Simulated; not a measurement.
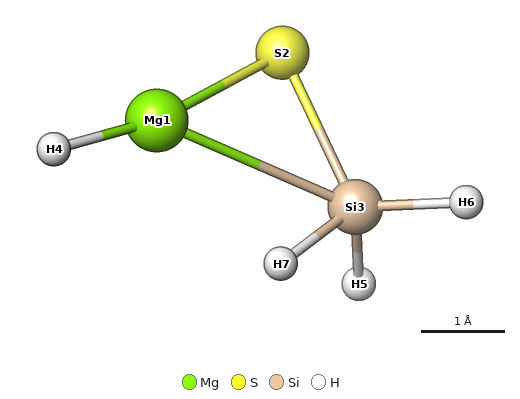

**Figure 1.** The input geometry (ball-and-stick view, seen at a tilt; atoms are numbered from 1 in the order of the input). Sticks mark near contacts.

**Single-point calculation of MgSiH₄S**

- system: MgSiH₄S
- method: RKS wB97M-V/def2-TZVPP

The geometry is a minimum found at another level. The geometry comes from this level: PBE0-D4/def2-TZVP.

### The input
```yaml
crystal:
  periodic: [false, false, false]
  atoms:
    - {symbol: Mg, position_ang: [-1.403381, -1.005800, -0.447879]}
    - {symbol: S, position_ang: [-1.280773, 0.825220, 0.969397]}
    - {symbol: Si, position_ang: [0.728138, 0.713559, 0.383726]}
    - {symbol: H, position_ang: [-1.772157, -2.343193, -1.412542]}
    - {symbol: H, position_ang: [1.223251, 1.879269, -0.390686]}
    - {symbol: H, position_ang: [1.685343, 0.402387, 1.474984]}
    - {symbol: H, position_ang: [0.819580, -0.471443, -0.577009]}
basis:
  gaussian: {orbitals: def2-TZVPP}
hamiltonian: {xc: {name: wB97M-V}}
```

Command:
```bash
dft run in.yaml --threads 2 --pin off --events-out ev --progress --plain --max-ram 4352MiB
```

### Output
```
Functional definition: wB97M-V
  name "wB97M-V"
  cite "Mardirossian & Head-Gordon, J. Chem. Phys. 144, 214110 (2016) doi:10.1063/1.4952647"
  cite "Becke, J. Chem. Phys. 107, 8554 (1997) doi:10.1063/1.475007"
  cite "Vydrov & Van Voorhis, J. Chem. Phys. 133, 244103 (2010) doi:10.1063/1.3521275"
  # Of w^i u^j: cxij and so on, Table III.
  parameter omega = 0.3/bohr
  parameter cx = 0.15
  parameter cx01 = 1.007
  parameter cx10 = 0.259
  parameter css00 = 0.443
  parameter css04 = -1.437
  parameter css10 = -4.535
  parameter css20 = -3.390
  parameter css43 = 4.278
  parameter cos00 = 1.000
  parameter cos10 = 1.358
  parameter cos20 = 2.924
  parameter cos21 = -8.812
  parameter cos60 = -1.390
  parameter cos61 = 9.142
  parameter b = 6.0
  parameter c = 0.01
  gx(w, u) = 1 - cx + cx01*u + cx10*w
  gss(w, u) = css00 + css04*u^4 + css10*w + css20*w^2 + css43*w^4*u^3
  gos(w, u) = cos00 + cos10*w + (cos20 + cos21*u)*w^2 + (cos60 + cos61*u)*w^6
  exchange = spin_sum(e_x_unif_sr(omega)*gx(b97_w, b97_u_x)) + cx*exact_x_sr(omega) + exact_x_lr(omega)
  correlation = spin_sum(e_c_pw_mod_same_spin*gss(b97_w, b97_u_same))
      + integral(e_c_pw_mod_opposite_spin*gos(b97_w_opposite, b97_u_opposite)) + vv10(b, c)
1106 factors; their error is unknown
256 factors; integrals over basis functions are off by at most 2.0e-5 eV
mean field evaluation 1: about -24221.7128 eV, gradient 1.8e1 eV
mean field evaluation 2: about -24222.4005 eV, gradient 1.3e1 eV
mean field evaluation 4: about -24222.8085 eV, gradient 4.7e-1 eV
mean field evaluation 8: about -24222.8331 eV, gradient 1.3e-1 eV
mean field evaluation 16: about -24222.8331 eV, gradient 2.7e-5 eV
mean field -24222.83314535 eV, -890.1726992655 hartree, gradient 2.7e-5 eV, S^2 0.000000; 0 other end points of the search recorded, 0 dependent functions left out
reference -24222.83320435 eV, -890.1727014340 hartree; 23, 23 occupied and 149, 149 virtual orbitals, 1106 factors
Total energy: -24222.83320435 eV, -890.1727014340 hartree
```

### Results in brief

- outcome: converged
- total energy: −24222.8332 eV
- SCF solution under orbital rotations: stable
- hardware: 2 threads of Intel Xeon, 11 GiB of memory available, shared host
- wall time: 3.9 s (CPU time 7.4 s)
- peak memory: 0.41 GiB
